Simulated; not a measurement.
# Electronic density of states of Tl₂S monolayer

Tl₂S monolayer; a = 6.741 Å in the plane. A PBEsol calculation by the program (a plane-wave cutoff of 420 eV and 6 × 6 × 1 k-points). The curves are smoothed (Gaussian, σ = 0.15 eV). Zero is the top of the valence band.

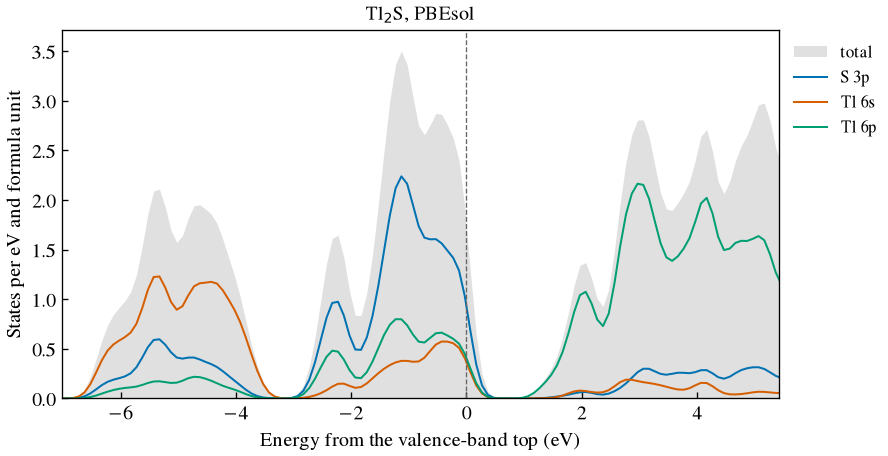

**Which shell gives the states between −6.4 and −3.6 eV, and how many electrons per formula unit do they hold?** Mostly Tl 6s (63 %) with S 3p (22 %); 4 electrons.

**Which shell makes up most of the top of the valence band?** A mix of S 3p (57 %), Tl 6p (22 %) and Tl 6s (19 %), counted over the uppermost 1 eV.

**Where in the plot is the highest peak of filled states, and what makes it?** Near −1.1 eV; mostly S 3p (63 %) with Tl 6p (23 %) and Tl 6s (11 %).

**What are the lowest empty states made of?** Mainly Tl 6p (78 %), counted over 1.5 eV from the edge.

PBEsol as a rule gives too small a gap. Spin–orbit coupling is left out. It splits the 6p states of Tl by over 1 eV, which narrows such gaps, often by several tenths of an eV.

The run (SCF, states at listed k-points, fields at the nuclei and DOS, PBEsol, Tl2S, 9 atoms, k-mesh 6×6×1, cutoff 420 eV) took 67 s on 4 threads of Arm Neoverse V2, shared host.
